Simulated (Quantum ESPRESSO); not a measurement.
# Magnetic state of MnAu4 from several starts, part 2 of 2

Does MnAu4 prefer parallel or opposed moments, or none?

Quantum ESPRESSO 7.5; PBE; plane waves with GBRV 1.5 PBE potentials, no spin-orbit coupling.

So far, integrated |m| (μB): step 2 (run 1, typed as ferro +) 4.51.

### 3. Start 2: antiferro q=(0,1/2,0) +−

This order needs a doubled cell of 10 atoms. The wavevector q is in fractions of the reciprocal vectors of the crystal's primitive cell, as the cells of these inputs are built from it; moments change sign between cells as cos(2π q·R).

Contents of pw.in:

```
&CONTROL
  calculation = 'scf'
  prefix = 'pwscf'
  outdir = './tmp'
  pseudo_dir = './pseudo'
  disk_io = 'nowf'
  tprnfor = .true.
  tstress = .true.
/
&SYSTEM
  ibrav = 0
  celldm(1) = 8
  nat = 10
  ntyp = 3
  ecutwfc = 40
  ecutrho = 280
  nbnd = 74
  occupations = 'smearing'
  smearing = 'fd'
  degauss = 0.00734986
  nspin = 2
  starting_magnetization(1) = 0.2333
  starting_magnetization(2) = -0.2333
  starting_magnetization(3) = 0
/
&ELECTRONS
  conv_thr = 2d-08
  electron_maxstep = 150
  mixing_beta = 0.3
/
ATOMIC_SPECIES
Mn1    54.9380 mn_pbe_v1.5.uspp.F.UPF
Mn2    54.9380 mn_pbe_v1.5.uspp.F.UPF
Au    196.9666 au_pbe_v1.uspp.F.UPF
CELL_PARAMETERS alat
  -0.7713098232084    0.7713098232084    0.4726816080395
   1.5426196464168   -1.5426196464168    0.9453632160790
   0.7713098232084    0.7713098232084   -0.4726816080395
ATOMIC_POSITIONS crystal
Mn1     0.0000000000    0.0000000000    0.0000000000
Mn2     0.0000000000    0.5000000000    0.0000000000
Au      0.6015449600    0.3976941300    0.3969332300
Au      0.6015449600    0.8976941300    0.3969332300
Au      0.7953882600    0.1992275200    0.1938433000
Au      0.7953882600    0.6992275200    0.1938433000
Au      0.2046117400    0.3007724800    0.8061567000
Au      0.2046117400    0.8007724800    0.8061567000
Au      0.3984550400    0.1023058700    0.6030667700
Au      0.3984550400    0.6023058700    0.6030667700
K_POINTS automatic
14 7 14 0 0 0
```

Command:

```console
$ OMP_NUM_THREADS=1 mpirun -n 8 pw.x -nk 8 -in pw.in > pw.out
```

What it wrote:

```text
[banner, memory and clock lines left out]
Program PWSCF v.7.5 starts

     Message from routine setup:
     using ibrav=0 with symmetry is DISCOURAGED, use correct ibrav instead

     bravais-lattice index     =            0
     lattice parameter (alat)  =       8.0000  a.u.
     unit-cell volume          =    1151.8247 (a.u.)^3
     number of atoms/cell      =           10
     number of atomic types    =            3
     number of electrons       =       118.00
     number of Kohn-Sham states=           74
     kinetic-energy cutoff     =      40.0000  Ry
     charge density cutoff     =     280.0000  Ry
     scf convergence threshold =      2.0E-08
     mixing beta               =       0.3000
     number of iterations used =            8  plain     mixing
     Exchange-correlation= SLA  PW   PBE  PBE
                           (   1   4   3   4   0   0   0)

     celldm(1)=   8.000000  celldm(2)=   0.000000  celldm(3)=   0.000000
     celldm(4)=   0.000000  celldm(5)=   0.000000  celldm(6)=   0.000000

     crystal axes: (cart. coord. in units of alat)
               a(1) = (  -0.771310   0.771310   0.472682 )
               a(2) = (   1.542620  -1.542620   0.945363 )
               a(3) = (   0.771310   0.771310  -0.472682 )

     reciprocal axes: (cart. coord. in units 2 pi/alat)
               b(1) = (  0.000000  0.648248  1.057794 )
               b(2) = (  0.324124  0.000000  0.528897 )
               b(3) = (  0.648248  0.648248  0.000000 )

     PseudoPot. # 1 for Mn read from file:
     mn_pbe_v1.5.uspp.F.UPF
     Pseudo is Ultrasoft + core correction, Zval = 15.0

     PseudoPot. # 2 for Mn read from file:
     mn_pbe_v1.5.uspp.F.UPF
     Pseudo is Ultrasoft + core correction, Zval = 15.0

     PseudoPot. # 3 for Au read from file:
     au_pbe_v1.uspp.F.UPF
     Pseudo is Ultrasoft + core correction, Zval = 11.0

     atomic species   valence    mass     pseudopotential
     Mn1              15.00    54.93800     Mn( 1.00)
     Mn2              15.00    54.93800     Mn( 1.00)
     Au               11.00   196.96660     Au( 1.00)

     Starting magnetic structure
     atomic species   magnetization
     Mn1             0.233
     Mn2            -0.233
     Au              0.000

      2 Sym. Ops., with inversion, found

   Cartesian axes

     site n.     atom                  positions (alat units)
         1        Mn1    tau(   1) = (   0.0000000   0.0000000   0.0000000  )
         2        Mn2    tau(   2) = (   0.7713098  -0.7713098   0.4726816  )
         3        Au     tau(   3) = (   0.4556717   0.1566453   0.4726816  )
         4        Au     tau(   4) = (   1.2269816  -0.6146646   0.9453632  )
         5        Au     tau(   5) = (  -0.1566453   0.4556717   0.4726816  )
         6        Au     tau(   6) = (   0.6146646  -0.3156381   0.9453632  )
         7        Au     tau(   7) = (   0.9279551   0.3156381   0.0000000  )
         8        Au     tau(   8) = (   1.6992649  -0.4556717   0.4726816  )
         9        Au     tau(   9) = (   0.3156381   0.6146646   0.0000000  )
        10        Au     tau(  10) = (   1.0869479  -0.1566453   0.4726816  )

     number of k points=   688  Fermi-Dirac smearing, width (Ry)=  0.0073

     Number of k-points >= 100: set verbosity='high' to print them.

     Dense  grid:    91119 G-vectors     FFT dimensions: (  54, 108,  54)

     Smooth grid:    39349 G-vectors     FFT dimensions: (  40,  80,  40)

     Check: negative core charge=   -0.000009
     Generating pointlists ...
     new r_m :   0.2784 (alat units)  2.2274 (a.u.) for type    1
     new r_m :   0.2784 (alat units)  2.2274 (a.u.) for type    2
     new r_m :   0.2776 (alat units)  2.2206 (a.u.) for type    3

     Initial potential from superposition of free atoms

     starting charge     116.9989, renormalised to     118.0000
     Starting wfcs are   98 randomized atomic wfcs

     Self-consistent Calculation

     iteration #  1     ecut=    40.00 Ry     beta= 0.30
     Davidson diagonalization with overlap
     ethr =  1.00E-02,  avg # of iterations =  2.1

     total energy              =   -1340.89375092 Ry
     estimated scf accuracy    <       4.33792872 Ry

     total magnetization       =     0.00 Bohr mag/cell
     absolute magnetization    =     6.46 Bohr mag/cell

     iteration #  2     ecut=    40.00 Ry     beta= 0.30
     Davidson diagonalization with overlap
     ethr =  3.68E-03,  avg # of iterations =  3.0

     total energy              =   -1340.74294638 Ry
     estimated scf accuracy    <      18.40993217 Ry

     total magnetization       =     0.00 Bohr mag/cell
     absolute magnetization    =     3.14 Bohr mag/cell

     [... further iterations left out ...]

     iteration # 14     ecut=    40.00 Ry     beta= 0.30
     Davidson diagonalization with overlap
     ethr =  3.36E-09,  avg # of iterations =  2.0

     negative rho (up, down):  2.766E-04 2.766E-04

     total energy              =   -1342.37949451 Ry
     estimated scf accuracy    <       0.00000006 Ry

     total magnetization       =     0.00 Bohr mag/cell
     absolute magnetization    =     8.93 Bohr mag/cell

     iteration # 15     ecut=    40.00 Ry     beta= 0.30
     Davidson diagonalization with overlap
     ethr =  5.10E-11,  avg # of iterations =  4.4

     negative rho (up, down):  2.764E-04 2.764E-04

     Magnetic moment per site  (integrated on atomic sphere of radius R)
     atom   1 (R=0.278)  charge= 13.6690  magn=  4.0706
     atom   2 (R=0.278)  charge= 13.6690  magn= -4.0706
     atom   3 (R=0.278)  charge=  9.2852  magn= -0.0134
     atom   4 (R=0.278)  charge=  9.2852  magn=  0.0134
     atom   5 (R=0.278)  charge=  9.2850  magn=  0.0059
     atom   6 (R=0.278)  charge=  9.2850  magn= -0.0059
     atom   7 (R=0.278)  charge=  9.2850  magn= -0.0059
     atom   8 (R=0.278)  charge=  9.2850  magn=  0.0059
     atom   9 (R=0.278)  charge=  9.2852  magn=  0.0134
     atom  10 (R=0.278)  charge=  9.2852  magn= -0.0134

     End of self-consistent calculation

     Number of k-points >= 100: set verbosity='high' to print the bands.

     the Fermi energy is    15.0419 ev

!    total energy              =   -1342.37949456 Ry
     estimated scf accuracy    <       0.00000001 Ry
     smearing contrib. (-TS)   =      -0.00887205 Ry
     internal energy E=F+TS    =   -1342.37062251 Ry

     The total energy is F=E-TS. E is the sum of the following terms:
     one-electron contribution =    -159.25632995 Ry
     hartree contribution      =     200.95402500 Ry
     xc contribution           =    -551.35476320 Ry
     ewald contribution        =    -832.71355436 Ry

     total magnetization       =     0.00 Bohr mag/cell
     absolute magnetization    =     8.93 Bohr mag/cell

     convergence has been achieved in  15 iterations

     negative rho (up, down):  2.764E-04 2.764E-04

     Forces acting on atoms (cartesian axes, Ry/au):

     atom    1 type  1   force =     0.00000000    0.00000000    0.00000000
     atom    2 type  2   force =     0.00000000    0.00000000    0.00000000
     atom    3 type  3   force =     0.00065686   -0.00031038    0.00012315
     atom    4 type  3   force =     0.00066365   -0.00031017    0.00013988
     atom    5 type  3   force =    -0.00037450   -0.00035887   -0.00028419
     atom    6 type  3   force =    -0.00035533   -0.00035828   -0.00025636
     atom    7 type  3   force =     0.00035533    0.00035828    0.00025636
     atom    8 type  3   force =     0.00037450    0.00035887    0.00028419
     atom    9 type  3   force =    -0.00066365    0.00031017   -0.00013988
     atom   10 type  3   force =    -0.00065686    0.00031038   -0.00012315

     Total force =     0.001881     Total SCF correction =     0.000499
     SCF correction compared to forces is large: reduce conv_thr to get better values

     Computing stress (Cartesian axis) and pressure

     negative rho (up, down):  2.764E-04 2.764E-04
          total   stress  (Ry/bohr**3)                   (kbar)     P=       23.08
   0.00014710  -0.00000132  -0.00000133           21.64       -0.19       -0.19
  -0.00000132   0.00013143  -0.00000862           -0.19       19.33       -1.27
  -0.00000133  -0.00000862   0.00019211           -0.19       -1.27       28.26
```

Elapsed: 40 min, on 8 MPI ranks of Arm Neoverse V2, shared host; peak memory 9.1 GiB.

Spin moment in the atom's sphere by atom:

```tsv
atom	spin moment in the atom's sphere (μB)
Mn1	4.07
Mn2	-4.07
Au3	-0.01
Au4	0.01
Au5	0.01
Au6	-0.01
Au7	-0.01
Au8	0.01
Au9	0.01
Au10	-0.01
```

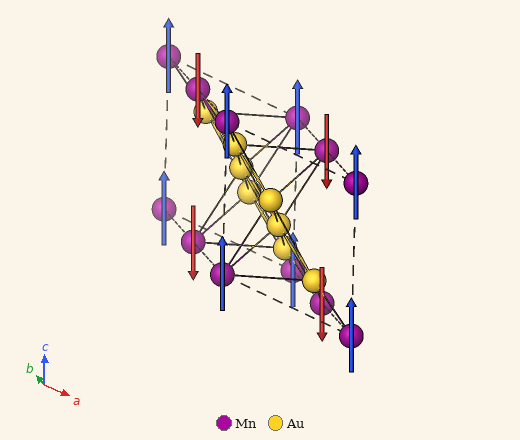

Spin moment in the atom's sphere as arrows, the longest 4.07 μB. Up and down stand for the sign. Arrows give size and sign along the axis of quantisation, drawn up and down the page. The two directions have two colours. Bonds to atoms that aren't drawn are left out. Some periodic images of atoms are drawn too.

Read from the output:

```
smearing term TS : 0.1207 eV
pressure         : 2.308 GPa
net moment       : 0 μB
integrated |m|   : 8.931 μB
final state      : antiferromagnetic
```

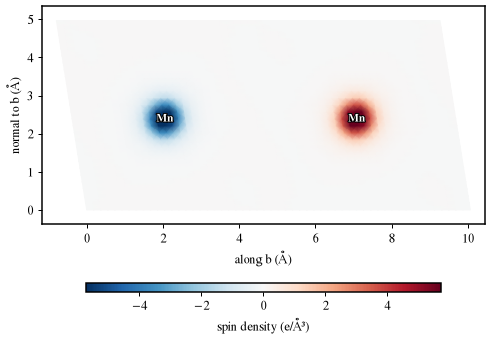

Spin density in the bc plane at fractional x = 0.000, with atoms of Mn within 0.2 Å of it. The map starts off the cell's origin, so that atoms lie inside it.

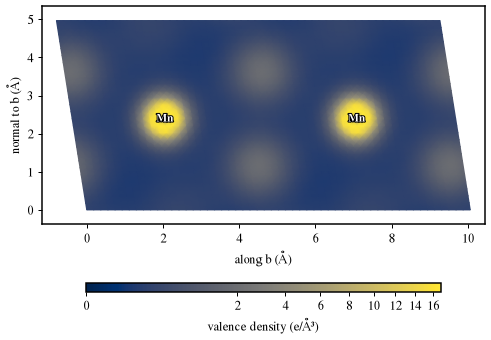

Valence density in the bc plane at fractional x = 0.000, with atoms of Mn within 0.2 Å of it. It is the smooth field of the valence electrons, not physical close to the nuclei. The map starts off the cell's origin, so that atoms lie inside it. The colour scale is stretched toward low values.

### 4. Start 3: no spin polarisation

Contents of pw.in:

```
&CONTROL
  calculation = 'scf'
  prefix = 'pwscf'
  outdir = './tmp'
  pseudo_dir = './pseudo'
  disk_io = 'nowf'
  tprnfor = .true.
  tstress = .true.
/
&SYSTEM
  ibrav = 0
  celldm(1) = 8
  nat = 5
  ntyp = 2
  ecutwfc = 40
  ecutrho = 280
  nbnd = 39
  occupations = 'smearing'
  smearing = 'fd'
  degauss = 0.00734986
/
&ELECTRONS
  conv_thr = 1d-08
  electron_maxstep = 150
  mixing_beta = 0.3
/
ATOMIC_SPECIES
Mn     54.9380 mn_pbe_v1.5.uspp.F.UPF
Au    196.9666 au_pbe_v1.uspp.F.UPF
CELL_PARAMETERS alat
  -0.7713098232084    0.7713098232084    0.4726816080395
   0.7713098232084   -0.7713098232084    0.4726816080395
   0.7713098232084    0.7713098232084   -0.4726816080395
ATOMIC_POSITIONS crystal
Mn      0.0000000000    0.0000000000    0.0000000000
Au      0.6015449600    0.7953882600    0.3969332300
Au      0.7953882600    0.3984550400    0.1938433000
Au      0.2046117400    0.6015449600    0.8061567000
Au      0.3984550400    0.2046117400    0.6030667700
K_POINTS automatic
14 14 14 0 0 0
```

What it wrote:

```text
     [... lines left out ...]
Program PWSCF v.7.5 starts
     [... lines left out ...]
     number of atoms/cell      =            5
     [... lines left out ...]
     number of electrons       =        59.00
     number of Kohn-Sham states=           39
     kinetic-energy cutoff     =      40.0000  Ry
     charge density cutoff     =     280.0000  Ry
     scf convergence threshold =      1.0E-08
     [... lines left out ...]
      8 Sym. Ops., with inversion, found
     [... lines left out ...]
     number of k points=   376  Fermi-Dirac smearing, width (Ry)=  0.0073
     [... lines left out ...]
     iteration # 18     ecut=    40.00 Ry     beta= 0.30
     [... lines left out ...]
     the Fermi energy is    14.8248 ev
!    total energy              =    -671.04242531 Ry
     estimated scf accuracy    <          6.6E-10 Ry
     smearing contrib. (-TS)   =      -0.02422602 Ry
     [... lines left out ...]
     convergence has been achieved in  18 iterations
     [... lines left out ...]
     Total force =     0.019197     Total SCF correction =     0.000036
     [... lines left out ...]
          total   stress  (Ry/bohr**3)                   (kbar)     P=      -39.24
     [... lines left out ...]
```

Wall time 2.7 min (8 MPI ranks); peak memory 1.5 GiB; 21 min of CPU time.

This step gave:

| Quantity | Value |
| --- | --- |
| smearing term TS | 0.3296 eV |
| pressure | -3.924 GPa |
| final state | non-magnetic (no spin polarisation) |

### 5. The states side by side

An order is kept where moments of 0.15 μB or more survive with the typed signs; meshes match where a doubled cell samples the same k points as the first cell.

Orders:

```tsv
start	final state	typed order kept	energy over the lowest (meV a seeded atom)	largest site moment (μB)	net moment (μB a cell of the first run)	mesh matched	CPU time (s)
ferro +	ferromagnetic	yes	0	4.028	4.148	yes	2253
antiferro q=(0,1/2,0) +-	antiferromagnetic	yes	76.05	4.071	0	yes	19128
no spin polarisation	non-magnetic	-	2080	0	0	yes	1277
```

### 6. Results

| Property | Result |
| --- | --- |
| lowest state found | ferromagnetic (from ferro +) |
| largest site moment | 4.03 μB |
| next state with moments | antiferromagnetic, 76.1 meV a seeded atom higher |
| state without moments | 2080 meV a seeded atom higher |

In words: Forming the moments gains more than four times the spread of the orders, as local moments do. Only these 3 starts were compared; other wavevectors, canted and longer-period orders were not. Energies are free energies at an electronic temperature of 1160 K, which lowers moments and differences where the moments are itinerant.

[Logs and program files are shortened in this print: banners, set-up blocks, solver, clock and traceback lines can be left out without a mark of their own.]

[Logs are printed without paths, hosts, clocks, repeated set-up lines and the standing remarks that a program may print on its own settings, such as how far it seeks lower states.]

[Hosts, paths, dates, database ids (printed as entryN), source tags and the programs' standing remarks are cut or masked in the printed files.]

[Where a cell is said to come from a database of computed structures, the database is the Materials Project.]
